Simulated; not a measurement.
**CH₄BFO₂: one molecule under many settings**

Aim: run CH₄BFO₂ under a spread of inputs, and see what each costs and gives.

Method: the settings change from run to run; program: unnamed code, Gaussian basis.

## Step 1: The molecule

The structure was relaxed beforehand with PBE0-D4 in a triple-zeta def2 set.

SMILES `OB(O)CF`, 9 atoms, charge 0, spin multiplicity 1.

Atoms are counted from 1 here; the program's logs count them from 0.

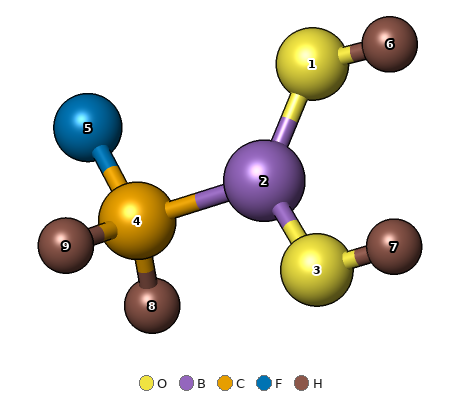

The geometry (oxygen yellow, boron purple, carbon amber, fluorine blue, hydrogen brown); atoms are numbered from 1 in the order of the file.

Geometry (Å):

```
O    -0.0093    1.2820   -0.8848
B     0.2597    0.1300   -0.2179
O     1.4258   -0.5772   -0.2986
C    -0.8374   -0.4803    0.7421
F    -2.0010    0.2684    0.7877
H     0.6901    1.6099   -1.4543
H     2.0998   -0.2164   -0.8782
H    -1.0959   -1.4979    0.4244
H    -0.4433   -0.5649    1.7625
```

## Step 2: B2GP-PLYP/def2-SVPD

This run has the search for lower states set to off.

File in.yaml:

```yaml
crystal:
  periodic: [false, false, false]
  atoms:
    - {symbol: O, position_ang: [-0.009296, 1.282032, -0.884788]}
    - {symbol: B, position_ang: [0.259684, 0.130005, -0.217900]}
    - {symbol: O, position_ang: [1.425799, -0.577168, -0.298605]}
    - {symbol: C, position_ang: [-0.837403, -0.480252, 0.742139]}
    - {symbol: F, position_ang: [-2.000957, 0.268408, 0.787676]}
    - {symbol: H, position_ang: [0.690107, 1.609881, -1.454337]}
    - {symbol: H, position_ang: [2.099835, -0.216391, -0.878162]}
    - {symbol: H, position_ang: [-1.095895, -1.497947, 0.424417]}
    - {symbol: H, position_ang: [-0.443275, -0.564868, 1.762459]}
basis:
  gaussian: {orbitals: def2-SVPD}
hamiltonian: {xc: {name: B2GP-PLYP}}
scf: {lower_state_search: off}
output: {forces: true}
```

Run with:

```
dft run in.yaml --threads 2 --pin off --events-out ev --progress --plain --max-ram 4352MiB
```

What it wrote:

```text
Functional definition: B2GP-PLYP
  name "B2GP-PLYP"
  cite "Karton, Tarnopolsky, Lamère, Schatz & Martin, J. Phys. Chem. A 112, 12868 (2008) doi:10.1021/jp801805p"
  cite "Becke, Phys. Rev. A 38, 3098 (1988) doi:10.1103/PhysRevA.38.3098"
  cite "Lee, Yang & Parr, Phys. Rev. B 37, 785 (1988) doi:10.1103/PhysRevB.37.785"
  parameter a = 0.65
  parameter c = 0.36
  exchange = (1 - a)*b88_x + a*exact_x
  correlation = (1 - c)*lyp_c + c*(mp2_os + mp2_ss)
these checks for a lower state are left out or cut short: starts, cluster_reference, orbital_swaps, neighbouring_geometries, increment
1380 factors; integrals over basis functions are off by at most 1.1e-3 eV
mean field evaluation 1: about -8562.8359 eV, gradient 5.3e1 eV
mean field evaluation 2: about -8563.0652 eV, gradient 5.3e1 eV
mean field evaluation 4: about -8568.0097 eV, gradient 3.0e0 eV
mean field evaluation 8: about -8568.0390 eV, gradient 2.1e-1 eV
mean field evaluation 16: about -8568.0391 eV, gradient 9.3e-5 eV
mean field -8568.03909562 eV, -314.8696291385 hartree, gradient 4.9e-6 eV, S^2 0.000000; 0 other end points of the search recorded, 0 dependent functions left out
5 core orbitals not correlated: weight in the atoms' cores, before any rotation towards them, 1.000 or more for the frozen orbitals, at most 0.000 for the correlated occupied ones
reference -8568.03922197 eV, -314.8696337820 hartree; 15, 15 occupied and 121, 121 virtual orbitals, 1380 factors
second order -25.37821660 eV of doubles, -0.00000000 eV of singles
the calculation of the forces begins
Total energy: -8577.17537995 eV, -315.2053813949 hartree
Atom 0 at    -0.009296     1.282032    -0.884788 Å, force     0.037439     0.079675    -0.073033 eV/Å
Atom 1 at     0.259684     0.130005    -0.217900 Å, force    -0.124786    -0.028903     0.077819 eV/Å
Atom 2 at     1.425799    -0.577168    -0.298605 Å, force     0.110166    -0.021498    -0.037981 eV/Å
Atom 3 at    -0.837403    -0.480252     0.742139 Å, force     0.227956    -0.166830     0.006920 eV/Å
Atom 4 at    -2.000957     0.268408     0.787676 Å, force    -0.282846     0.184003     0.009921 eV/Å
Atom 5 at     0.690107     1.609881    -1.454337 Å, force    -0.018666     0.065110    -0.036056 eV/Å
Atom 6 at     2.099835    -0.216391    -0.878162 Å, force     0.069908    -0.036944    -0.008358 eV/Å
Atom 7 at    -1.095895    -1.497947     0.424417 Å, force    -0.039800    -0.080489    -0.032265 eV/Å
Atom 8 at    -0.443275    -0.564868     1.762459 Å, force     0.020629     0.005875     0.093034 eV/Å
Dipole moment:     0.716821     0.000314    -0.349402 e Å
Checks for a lower state left out: starts, cluster_reference, orbital_swaps, neighbouring_geometries, increment
```

It took 11 s on 2 threads of Arm Neoverse V1, shared host; peak memory 0.51 GiB.

Largest force 0.338 eV/Å, dipole 3.83 D.

## Step 3: RPBE/def2-SVPD

This run has charge +1, multiplicity 2, D4 dispersion, relativity set to scalar.

in.yaml, as its differences from that of step 2:

```diff
@@ -14,4 +14,5 @@
   gaussian: {orbitals: def2-SVPD}
-hamiltonian: {xc: {name: B2GP-PLYP}}
-scf: {lower_state_search: off}
+total_charge: 1
+magnetization: {spin_polarized: true, initial_magnetization: 1}
+hamiltonian: {xc: {name: RPBE}, dispersion: d4, pseudopotentials: {relativity: scalar}}
 output: {forces: true}
```

The command is unchanged.

What it wrote:

```text
Functional definition: RPBE
  name "RPBE"
  cite "Hammer, Hansen & Nørskov, Phys. Rev. B 59, 7413 (1999) doi:10.1103/PhysRevB.59.7413"
  cite "Perdew, Burke & Ernzerhof, Phys. Rev. Lett. 77, 3865 (1996) doi:10.1103/PhysRevLett.77.3865"
  parameter kappa = 0.804
  parameter beta = 0.06672455060314922
  exchange = rpbe_x(kappa = kappa, mu = beta*pi^2/3)
  correlation = pbe_c(beta = beta)
1139 factors; their error is unknown
mean field evaluation 1: about -8561.5670 eV, gradient 7.0e1 eV
mean field evaluation 2: about -8480.7424 eV, gradient 1.5e2 eV
mean field evaluation 4: about -8574.7847 eV, gradient 3.4e1 eV
mean field evaluation 8: about -8579.3361 eV, gradient 1.4e1 eV
mean field evaluation 16: about -8580.3010 eV, gradient 7.2e-1 eV
mean field evaluation 32: about -8580.0537 eV, gradient 5.2e0 eV
mean field evaluation 64: about -8580.2896 eV, gradient 1.1e0 eV
mean field -8580.35884268 eV, -315.3223714926 hartree, gradient 2.1e-5 eV, S^2 0.751710; 8 other end points of the search recorded, 0 dependent functions left out
the calculation of the forces begins
reference -8580.35889419 eV, -315.3223733853 hartree; 20, 19 occupied and 121, 122 virtual orbitals, 1139 factors
Total energy: -8580.80714875 eV, -315.3388464367 hartree
Relativity: scalar
Atom 0 at    -0.009296     1.282032    -0.884788 Å, force    -1.090744    -0.364054     0.415452 eV/Å
Atom 1 at     0.259684     0.130005    -0.217900 Å, force     1.607138     0.672721    -1.124755 eV/Å
Atom 2 at     1.425799    -0.577168    -0.298605 Å, force    -0.720922    -0.204971     1.151005 eV/Å
Atom 3 at    -0.837403    -0.480252     0.742139 Å, force    -2.580649    -0.617947     1.078893 eV/Å
Atom 4 at    -2.000957     0.268408     0.787676 Å, force     0.715103    -0.272059    -0.198079 eV/Å
Atom 5 at     0.690107     1.609881    -1.454337 Å, force     0.733656     0.718752    -0.355882 eV/Å
Atom 6 at     2.099835    -0.216391    -0.878162 Å, force     0.712920    -0.093070    -0.953165 eV/Å
Atom 7 at    -1.095895    -1.497947     0.424417 Å, force    -0.128783    -0.422453    -0.704026 eV/Å
Atom 8 at    -0.443275    -0.564868     1.762459 Å, force     0.752279     0.583082     0.690558 eV/Å
Dipole moment:     0.613385    -0.117357    -0.207052 e Å
```

Wall time 15 s (2 threads of Arm Neoverse V1, shared host).

Largest force 2.865 eV/Å, ⟨S²⟩ 0.752.

## Step 4: BLYP/x2c-TZVPPall

This run has atoms shaken by 0.15 Å, a point charge of -1.00 e beside it, D3(BJ) dispersion, the search for lower states set to off.

File in.yaml:

```yaml
crystal:
  periodic: [false, false, false]
  atoms:
    - {symbol: O, position_ang: [-0.001763, 1.267019, -0.944199]}
    - {symbol: B, position_ang: [0.266905, 0.115946, -0.233246]}
    - {symbol: O, position_ang: [1.565114, -0.619392, -0.204705]}
    - {symbol: C, position_ang: [-0.756858, -0.467485, 0.603672]}
    - {symbol: F, position_ang: [-1.935899, 0.276817, 0.751371]}
    - {symbol: H, position_ang: [0.444956, 1.497484, -1.629482]}
    - {symbol: H, position_ang: [1.862520, -0.239238, -0.980569]}
    - {symbol: H, position_ang: [-1.140262, -1.520948, 0.265978]}
    - {symbol: H, position_ang: [-0.503987, -0.548185, 1.833096]}
basis:
  gaussian: {orbitals: x2c-TZVPPall, point_charges: [{charge: -1.00, position_ang: [4.960, 0.521, 0.672]}]}
hamiltonian: {xc: {name: BLYP}, dispersion: d3bj}
scf: {lower_state_search: off}
```

The command is unchanged.

What it wrote:

```text
Functional definition: BLYP
  name "BLYP"
  cite "Becke, Phys. Rev. A 38, 3098 (1988) doi:10.1103/PhysRevA.38.3098"
  cite "Lee, Yang & Parr, Phys. Rev. B 37, 785 (1988) doi:10.1103/PhysRevB.37.785"
  parameter beta = 0.0042
  parameter a = 0.04918
  parameter b = 0.132
  parameter c = 0.2533
  parameter d = 0.349
  exchange = b88_x(beta = beta)
  correlation = lyp_c(a = a, b = b, c = c, d = d)
these checks for a lower state are left out or cut short: stability, starts, cluster_reference, orbital_swaps, neighbouring_geometries, increment
1044 factors; their error is unknown
mean field evaluation 1: about -8584.7145 eV, gradient 9.1e1 eV
mean field evaluation 2: about -8547.2059 eV, gradient 1.6e2 eV
mean field evaluation 4: about -8598.1242 eV, gradient 1.4e1 eV
mean field evaluation 8: about -8598.5179 eV, gradient 1.7e-1 eV
mean field evaluation 16: about -8598.4994 eV, gradient 2.7e-4 eV
mean field -8598.49936691 eV, -315.9890234616 hartree, gradient 3.0e-6 eV, S^2 0.000000; 0 other end points of the search recorded, 0 dependent functions left out
reference -8598.49969269 eV, -315.9890354338 hartree; 20, 20 occupied and 191, 191 virtual orbitals, 1044 factors
Total energy: -8598.76944324 eV, -315.9989485837 hartree
Relativity: scalar
Checks for a lower state left out: stability, starts, cluster_reference, orbital_swaps, neighbouring_geometries, increment
```

It took 1.6 s on 2 threads of Arm Neoverse V1, shared host.

## Step 5: RPBE/pcseg-2

Set apart from the defaults: multiplicity 3, D3(BJ) with three-body dispersion.

File in.yaml:

```yaml
crystal:
  periodic: [false, false, false]
  atoms:
    - {symbol: O, position_ang: [-0.009296, 1.282032, -0.884788]}
    - {symbol: B, position_ang: [0.259684, 0.130005, -0.217900]}
    - {symbol: O, position_ang: [1.425799, -0.577168, -0.298605]}
    - {symbol: C, position_ang: [-0.837403, -0.480252, 0.742139]}
    - {symbol: F, position_ang: [-2.000957, 0.268408, 0.787676]}
    - {symbol: H, position_ang: [0.690107, 1.609881, -1.454337]}
    - {symbol: H, position_ang: [2.099835, -0.216391, -0.878162]}
    - {symbol: H, position_ang: [-1.095895, -1.497947, 0.424417]}
    - {symbol: H, position_ang: [-0.443275, -0.564868, 1.762459]}
basis:
  gaussian: {orbitals: pcseg-2}
magnetization: {spin_polarized: true, initial_magnetization: 2}
hamiltonian: {xc: {name: RPBE}, dispersion: d3bjatm}
```

The command is unchanged.

What it wrote:

```text
Functional definition: RPBE
  name "RPBE"
  cite "Hammer, Hansen & Nørskov, Phys. Rev. B 59, 7413 (1999) doi:10.1103/PhysRevB.59.7413"
  cite "Perdew, Burke & Ernzerhof, Phys. Rev. Lett. 77, 3865 (1996) doi:10.1103/PhysRevLett.77.3865"
  parameter kappa = 0.804
  parameter beta = 0.06672455060314922
  exchange = rpbe_x(kappa = kappa, mu = beta*pi^2/3)
  correlation = pbe_c(beta = beta)
1009 factors; their error is unknown
mean field evaluation 1: about -8568.5114 eV, gradient 6.9e1 eV
mean field evaluation 2: about -8399.5610 eV, gradient 1.8e2 eV
mean field evaluation 4: about -8572.3729 eV, gradient 5.3e1 eV
mean field evaluation 8: about -8586.7996 eV, gradient 1.6e1 eV
mean field evaluation 16: about -8588.2078 eV, gradient 8.4e-1 eV
mean field evaluation 32: about -8588.2381 eV, gradient 6.1e-4 eV
mean field evaluation 64: about -8587.8974 eV, gradient 7.1e0 eV
mean field evaluation 96: about -8586.7086 eV, gradient 7.8e0 eV
mean field evaluation 128: about -8588.1727 eV, gradient 2.7e0 eV
mean field -8588.23807157 eV, -315.6119278134 hartree, gradient 3.6e-6 eV, S^2 2.002643; 10 other end points of the search recorded, 0 dependent functions left out
reference -8588.23812053 eV, -315.6119296127 hartree; 21, 19 occupied and 185, 187 virtual orbitals, 1009 factors
Total energy: -8588.89940819 eV, -315.6362314859 hartree
```

Run time: 38 s. Hardware: 2 threads of Arm Neoverse V1, shared host; peak memory 0.54 GiB.

⟨S²⟩ 2.003.

## Step 6: r2SCAN50/aug-cc-pVDZ

Set apart from the defaults: multiplicity 3, high accuracy.

in.yaml, as its differences from that of step 5:

```diff
@@ -13,4 +13,6 @@
 basis:
-  gaussian: {orbitals: pcseg-2}
+  gaussian: {orbitals: aug-cc-pVDZ}
 magnetization: {spin_polarized: true, initial_magnetization: 2}
-hamiltonian: {xc: {name: RPBE}, dispersion: d3bjatm}
+hamiltonian: {xc: {name: r2SCAN50}}
+accuracy: high
+output: {forces: true}
```

The command is unchanged.

What it wrote:

```text
Functional definition: r2SCAN50
  name "r2SCAN50"
  cite "Bursch, Neugebauer, Ehlert & Grimme, J. Chem. Phys. 156, 134105 (2022) doi:10.1063/5.0086040"
  cite "Furness, Kaplan, Ning, Perdew & Sun, J. Phys. Chem. Lett. 11, 8208 (2020) doi:10.1021/acs.jpclett.0c02405"
  cite "Furness, Kaplan, Ning, Perdew & Sun, J. Phys. Chem. Lett. 11, 9248 (2020) doi:10.1021/acs.jpclett.0c03077"
  parent r2scan
  parameter a = 0.5
  parameter k0 = 0.174
  parameter k1 = 0.065
  parameter a1 = 4.9479
  exchange = (1 - a)*r2scan_x(k0 = k0, k1 = k1, a1 = a1) + a*exact_x
  correlation = r2scan_c
3022 factors; integrals over basis functions are off by at most 3.4e-9 eV
mean field evaluation 1: about -8572.2659 eV, gradient 4.0e1 eV
mean field evaluation 2: about -8572.5855 eV, gradient 4.0e1 eV
mean field evaluation 4: about -8578.3899 eV, gradient 2.0e0 eV
mean field evaluation 8: about -8578.4891 eV, gradient 4.8e-1 eV
mean field evaluation 16: about -8578.6942 eV, gradient 3.1e-1 eV
mean field evaluation 32: about -8578.5757 eV, gradient 5.0e0 eV
mean field -8578.85818104 eV, -315.2672231944 hartree, gradient 3.9e-8 eV, S^2 2.009893; 6 other end points of the search recorded, 0 dependent functions left out
the calculation of the forces begins
reference -8578.85819433 eV, -315.2672236828 hartree; 21, 19 occupied and 130, 132 virtual orbitals, 3022 factors
Total energy: -8578.85819433 eV, -315.2672236828 hartree
Atom 0 at    -0.009296     1.282032    -0.884788 Å, force    -0.764936     2.136677    -1.081337 eV/Å
Atom 1 at     0.259684     0.130005    -0.217900 Å, force     2.374984     1.436316    -2.217773 eV/Å
Atom 2 at     1.425799    -0.577168    -0.298605 Å, force     1.528325    -1.474620     0.281835 eV/Å
Atom 3 at    -0.837403    -0.480252     0.742139 Å, force    -5.484871    -0.244875     2.803517 eV/Å
Atom 4 at    -2.000957     0.268408     0.787676 Å, force     2.970673    -1.487620    -0.405532 eV/Å
Atom 5 at     0.690107     1.609881    -1.454337 Å, force    -0.523740    -0.394324     0.536071 eV/Å
Atom 6 at     2.099835    -0.216391    -0.878162 Å, force    -0.663567    -0.192747     0.453068 eV/Å
Atom 7 at    -1.095895    -1.497947     0.424417 Å, force    -0.139815    -0.509988    -1.089918 eV/Å
Atom 8 at    -0.443275    -0.564868     1.762459 Å, force     0.702947     0.731182     0.720068 eV/Å
Dipole moment:     0.185350    -0.155363     0.017588 e Å
```

Run time: 61 s. Hardware: 2 threads of Arm Neoverse V1, shared host; peak memory 1.1 GiB.

Largest force 6.165 eV/Å, dipole 1.16 D, ⟨S²⟩ 2.010.

## Step 7: LC-wPBE/x2c-TZVPPall

in.yaml, as its differences from that of step 6:

```diff
@@ -13,6 +13,3 @@
 basis:
-  gaussian: {orbitals: aug-cc-pVDZ}
-magnetization: {spin_polarized: true, initial_magnetization: 2}
-hamiltonian: {xc: {name: r2SCAN50}}
-accuracy: high
-output: {forces: true}
+  gaussian: {orbitals: x2c-TZVPPall}
+hamiltonian: {xc: {name: LC-wPBE}}
```

Same command.

What it wrote:

```text
Functional definition: LC-wPBE
  name "LC-wPBE"
  cite "Vydrov & Scuseria, J. Chem. Phys. 125, 234109 (2006) doi:10.1063/1.2409292"
  cite "Heyd & Scuseria, J. Chem. Phys. 120, 7274 (2004) doi:10.1063/1.1668634"
  cite "Ernzerhof & Perdew, J. Chem. Phys. 109, 3313 (1998) doi:10.1063/1.476928"
  cite "Perdew, Burke & Ernzerhof, Phys. Rev. Lett. 77, 3865 (1996) doi:10.1103/PhysRevLett.77.3865"
  parent pbe
  parameter omega = 0.4/bohr
  exchange = pbe_x_sr(omega) + exact_x_lr(omega)
  correlation = pbe_c
1044 factors; their error is unknown
333 factors; integrals over basis functions are off by at most 1.9e-5 eV
mean field evaluation 1: about -8590.4523 eV, gradient 6.4e1 eV
mean field evaluation 2: about -8591.2757 eV, gradient 6.3e1 eV
mean field evaluation 4: about -8596.7885 eV, gradient 1.7e0 eV
mean field evaluation 8: about -8596.7949 eV, gradient 4.0e-2 eV
mean field evaluation 16: about -8596.7772 eV, gradient 4.8e-5 eV
mean field -8596.77719566 eV, -315.9257348357 hartree, gradient 4.8e-5 eV, S^2 0.000000; 0 other end points of the search recorded, 0 dependent functions left out
reference -8596.77719567 eV, -315.9257348359 hartree; 20, 20 occupied and 191, 191 virtual orbitals, 1044 factors
Total energy: -8596.77719567 eV, -315.9257348359 hartree
Relativity: scalar
```

Run time: 3 s. Hardware: 2 threads of Arm Neoverse V1, shared host.

## Step 8: B97/aug-pcseg-2

Set apart from the defaults: atoms shaken by 0.03 Å.

File in.yaml:

```yaml
crystal:
  periodic: [false, false, false]
  atoms:
    - {symbol: O, position_ang: [-0.022368, 1.273550, -0.855508]}
    - {symbol: B, position_ang: [0.232749, 0.098487, -0.235804]}
    - {symbol: O, position_ang: [1.435246, -0.600758, -0.302174]}
    - {symbol: C, position_ang: [-0.856704, -0.485438, 0.675286]}
    - {symbol: F, position_ang: [-1.956137, 0.230346, 0.769496]}
    - {symbol: H, position_ang: [0.678783, 1.574709, -1.470543]}
    - {symbol: H, position_ang: [2.147394, -0.201909, -0.897241]}
    - {symbol: H, position_ang: [-1.120550, -1.489306, 0.437711]}
    - {symbol: H, position_ang: [-0.499084, -0.559576, 1.772865]}
basis:
  gaussian: {orbitals: aug-pcseg-2}
hamiltonian: {xc: {name: B97}}
output: {forces: true}
```

The command is unchanged.

What it wrote:

```text
Functional definition: B97
  name "B97"
  cite "Becke, J. Chem. Phys. 107, 8554 (1997) doi:10.1063/1.475007"
  parameter cx = 0.1943
  parameter cx0 = 0.8094
  parameter cx1 = 0.5073
  parameter cx2 = 0.7481
  parameter css0 = 0.1737
  parameter css1 = 2.3487
  parameter css2 = -2.4868
  parameter cos0 = 0.9454
  parameter cos1 = 0.7471
  parameter cos2 = -4.5961
  exchange = spin_sum(e_x_unif_s*poly(b97_u_x, cx0, cx1, cx2)) + cx*exact_x
  correlation = spin_sum(e_c_pw_same_spin*poly(b97_u_same, css0, css1, css2))
      + integral(e_c_pw_opposite_spin*poly(b97_u_opposite, cos0, cos1, cos2))
1233 factors; their error is unknown
mean field evaluation 1: about -8582.7382 eV, gradient 7.6e1 eV
mean field evaluation 2: about -8570.2381 eV, gradient 1.1e2 eV
mean field evaluation 4: about -8592.6597 eV, gradient 4.4e0 eV
mean field evaluation 8: about -8592.6853 eV, gradient 4.5e-1 eV
mean field evaluation 16: about -8592.6856 eV, gradient 1.5e-5 eV
mean field -8592.68555861 eV, -315.7753699476 hartree, gradient 1.6e-5 eV, S^2 0.000000; 0 other end points of the search recorded, 0 dependent functions left out
the calculation of the forces begins
reference -8592.68560135 eV, -315.7753715182 hartree; 20, 20 occupied and 302, 302 virtual orbitals, 1233 factors
Total energy: -8592.68560135 eV, -315.7753715182 hartree
Atom 0 at    -0.022368     1.273550    -0.855508 Å, force     0.686599     0.633782    -1.057245 eV/Å
Atom 1 at     0.232749     0.098487    -0.235804 Å, force     1.678039    -0.059699    -0.372857 eV/Å
Atom 2 at     1.435246    -0.600758    -0.302174 Å, force     0.950916     1.043767    -1.330905 eV/Å
Atom 3 at    -0.856704    -0.485438     0.675286 Å, force     1.933724    -1.266261     2.966454 eV/Å
Atom 4 at    -1.956137     0.230346     0.769496 Å, force    -3.016846     1.992244    -0.292743 eV/Å
Atom 5 at     0.678783     1.574709    -1.470543 Å, force    -0.705196    -0.215950     0.656915 eV/Å
Atom 6 at     2.147394    -0.201909    -0.897241 Å, force    -1.634473    -0.828397     1.323693 eV/Å
Atom 7 at    -1.120550    -1.489306     0.437711 Å, force    -0.128617    -1.179668    -0.463489 eV/Å
Atom 8 at    -0.499084    -0.559576     1.772865 Å, force     0.235854    -0.119817    -1.429823 eV/Å
Dipole moment:     0.585483     0.034664    -0.358433 e Å
```

It took 19 s on 2 threads of Arm Neoverse V1, shared host; peak memory 1 GiB.

Largest force 3.761 eV/Å, dipole 3.30 D.

(Continued in part 2 of 2.)
